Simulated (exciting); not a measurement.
# Li2O: the O K edge from the Bethe–Salpeter equation, part 2 of 2

Aim: the O K absorption edge of Li2O with the electron–hole interaction treated explicitly, and what each term of the kernel does.

exciting sodium; X-ray absorption, core-level Bethe-Salpeter equation, exchange and statically screened direct term, Tamm-Dancoff, all-electron LAPW+lo PBE.

So far. Step 5 (Independent particles): Maxima (height): 2.4 eV (0.33), 8.4 eV (0.80), 13.0 eV (0.15) and 17.7 eV (0.26). Against the singlet run the r.m.s. difference is 102 %. Moving the earlier curve by +3.3 eV leaves 49 %. The highest maximum lies at 8.4 eV (0.80), against -0.7 eV (1.00). Step 6 (Exchange alone): Maxima (height): 2.4 eV (0.32), 8.5 eV (0.80), 13.0 eV (0.15) and 17.7 eV (0.26). The spectrum differs from the independent-particle run by 4 % r.m.s.

### 9. Coarser mesh

Changed against the first singlet run: k mesh from 6×6×6 to 4×4×4.

input.xml

```
<input>
  <title>Li2O</title>
  <structure speciespath="." autormt="false" epslat="1.0e-5">
    <crystal>
      <basevect>0.0000000000 4.3558187165 4.3558187165</basevect>
      <basevect>4.3558187165 0.0000000000 4.3558187165</basevect>
      <basevect>4.3558187165 4.3558187165 0.0000000000</basevect>
    </crystal>
    <species speciesfile="O.xml" rmt="1.755">
      <atom coord="0.0000000000 0.0000000000 0.0000000000"/>
    </species>
    <species speciesfile="Li.xml" rmt="1.904">
      <atom coord="0.7500000000 0.7500000000 0.7500000000"/>
      <atom coord="0.2500000000 0.2500000000 0.2500000000"/>
    </species>
  </structure>
  <groundstate do="skip" xctype="GGA_PBE" ngridk="5 5 5" rgkmax="7" gmaxvr="14" nempty="8" swidth="0.001" maxscl="100" epsengy="1e-5"/>
  <xs xstype="BSE" ngridk="4 4 4" ngridq="4 4 4" vkloff="0.097 0.273 0.493" rgkmax="7" nempty="16" gqmax="3" lmaxapwwf="5" lmaxemat="2" broad="0.01654" tevout="true">
    <energywindow intv="18.239 19.856" points="439"/>
    <screening screentype="full" nempty="31"/>
    <BSE xas="true" xasspecies="1" xasatom="1" xasedge="K" bsetype="singlet" nstlxas="1 12"/>
    <qpointset>
      <qpoint>0 0 0</qpoint>
    </qpointset>
    <plan>
      <doonly task="xsgeneigvec"/>
      <doonly task="writepmatxs"/>
      <doonly task="scrgeneigvec"/>
      <doonly task="scrwritepmat"/>
      <doonly task="screen"/>
      <doonly task="scrcoulint"/>
      <doonly task="exccoulint"/>
    </plan>
  </xs>
</input>
```

input.xml for the last start (plan only)

```
  <plan>
    <doonly task="bse"/>
  </plan>
```

Command:

```bash
OMP_NUM_THREADS=1 mpirun -n 2 exciting
OMP_NUM_THREADS=2 exciting
```

Numbers of over 12 decimals in the logs are rounded to 6 here.

What it wrote:

```text
| EXCITING SODIUM started for task xsgeneigvec ( 301)                          =
One-shot GS runs for BSE calculations
One-shot GS runs for k+qmt/2 grids
Info(xsgeneigvec): Generating eigenvectors for Q-point      1
Info(xsgeneigvec): Generation of eigenvectors finished
| EXCITING SODIUM started for task writepmatxs ( 320)                          =
Info(writepmatxs): Momentum matrix elements finished
| EXCITING SODIUM started for task scrgeneigvec ( 401)                         =
One-shot GS runs for BSE calculations
One-shot GS runs for k+qmt/2 grids
[...]
Info(setup_bse_block): Setting up RR part of hamiltonian
Info(setup_bse_block): Singlet spin state
Info(bse): Diagonalizing RR Hamiltonian (TDA)
Info(bse): Invoking Lapack routine ZHEEVR
      1536 eigen solutions found in the interval:
         i1=       1 i2=    1536
Info(bse): Writing excition energies and oscillator strengths to text file.
Info(makespectrum_dist): Making spectrum using formula for coupling with time reversed AR basis.
Info(makespectrum_dist): Using formalism for vanishing momentum transfer.
Info(writederived): Writing quantities derived from the macroscopic dielectric function.
Info(bselauncher): Spectrum finished for iqmt=  1
Info(bselauncher): All done for BSE type singlet
```

The job ended after 3.6 min (2 MPI ranks of Arm Neoverse V1, shared host).

Wall time by task: xsgeneigvec 2.6 s, writepmatxs 4.3 s, scrgeneigvec 2.5 s, scrwritepmat 1.9 s, screen 26 s, scrcoulint 84 s, exccoulint 89 s, bse 4.8 s.

These settings are cheaper. Against the singlet run the r.m.s. difference is 5 %. The highest maximum lies at -0.7 eV (0.94), against -0.7 eV (1.00). The first bright state moves from -0.74 to -1.08 eV. The lowest bare transition of this run lies at 0.18 eV, against 0.00. A coarse mesh samples few band energies, and it inflates the long-range part of the attraction.

```csv
E (eV),first run,this run
-4.0,0.03,0.03
-3.0,0.05,0.05
-2.0,0.12,0.12
-1.0,0.70,0.65
0.0,0.52,0.55
1.0,0.28,0.30
2.0,0.18,0.17
3.0,0.17,0.16
4.0,0.59,0.58
5.0,0.61,0.62
6.0,0.43,0.43
7.0,0.19,0.19
8.0,0.08,0.09
9.0,0.05,0.05
10.0,0.06,0.06
11.0,0.09,0.09
12.0,0.10,0.10
13.0,0.08,0.07
14.0,0.07,0.07
15.0,0.13,0.14
16.0,0.18,0.17
17.0,0.12,0.13
18.0,0.14,0.12
19.0,0.21,0.21
```

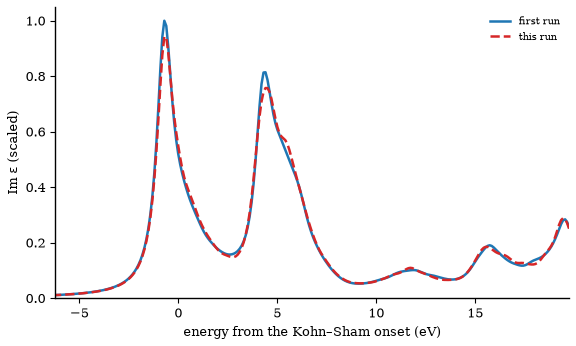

This run beside the first singlet run.

### 10. From independent particles to the full kernel

```csv
level,curve passes 0.15 (eV),highest maximum (eV),its height
IP,1.0,8.4,0.80
RPA,1.1,8.5,0.80
singlet,-1.8,-0.7,1.00
```

```csv
E (eV),IP,RPA,singlet
-4.0,0.01,0.01,0.03
-3.0,0.01,0.01,0.05
-2.0,0.01,0.01,0.12
-1.0,0.02,0.02,0.70
0.0,0.05,0.04,0.52
1.0,0.15,0.14,0.28
2.0,0.30,0.29,0.18
3.0,0.26,0.25,0.17
4.0,0.10,0.10,0.59
5.0,0.10,0.10,0.61
6.0,0.21,0.20,0.43
7.0,0.35,0.33,0.19
8.0,0.70,0.67,0.08
9.0,0.68,0.72,0.05
10.0,0.22,0.23,0.06
11.0,0.12,0.12,0.09
12.0,0.12,0.12,0.10
13.0,0.15,0.15,0.08
14.0,0.13,0.13,0.07
15.0,0.08,0.08,0.13
16.0,0.09,0.09,0.18
17.0,0.18,0.18,0.12
18.0,0.24,0.24,0.14
19.0,0.15,0.15,0.21
```

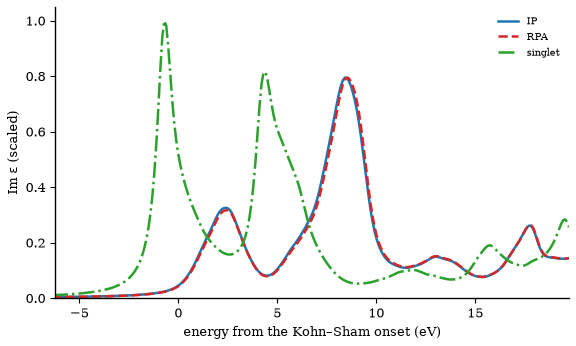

The spectrum at each level.

### 11. Outcome

```yaml
absorber_and_edge: O K, atom 1
surroundings: 8 Li at 2.00 Å (cubic, site symmetry m-3m)
first_bright_state: -0.74 eV from the Kohn–Sham onset, on this mesh
highest_maximum: -0.7 eV
cost_of_the_bse_run: 25 min on 2 MPI ranks of Arm Neoverse V1, shared host; the last task ran on as many threads
```

Is a core exciton bound? Yes on this mesh: the first bright state (over 5 % of the brightest) lies at -0.74 eV from the Kohn–Sham onset; weaker or dark states reach down to -1.64 eV. Changing the half width (eV) from 0.45 to 1.35 alters the spectrum by 39 % r.m.s. Exchange alone changes the independent-particle spectrum by 4 % r.m.s. Binding energies aren't converged on 216 k points. Exchange and the short-range direct term aren't converged in the kernel cutoff. The zero comes from the shifted mesh, which comes near the band minimum without meeting it. The Kohn–Sham onset, 508 eV, is no photon energy: the scale needs a rigid shift. No quasiparticle correction widens the gap or stretches the bands. Vibrations and energy-dependent lifetimes are left out. The structure is a published determination, not relaxed.

[Banner, clock and machine lines of the logs are left out without a mark of their own.]

[Logs are printed without paths, hosts, clocks, repeated set-up lines and the standing remarks that a program may print on its own settings, such as how far it seeks lower states.]

[Hosts, paths, dates, database ids (printed as entryN), source tags and the programs' standing remarks are cut or masked in the printed files.]
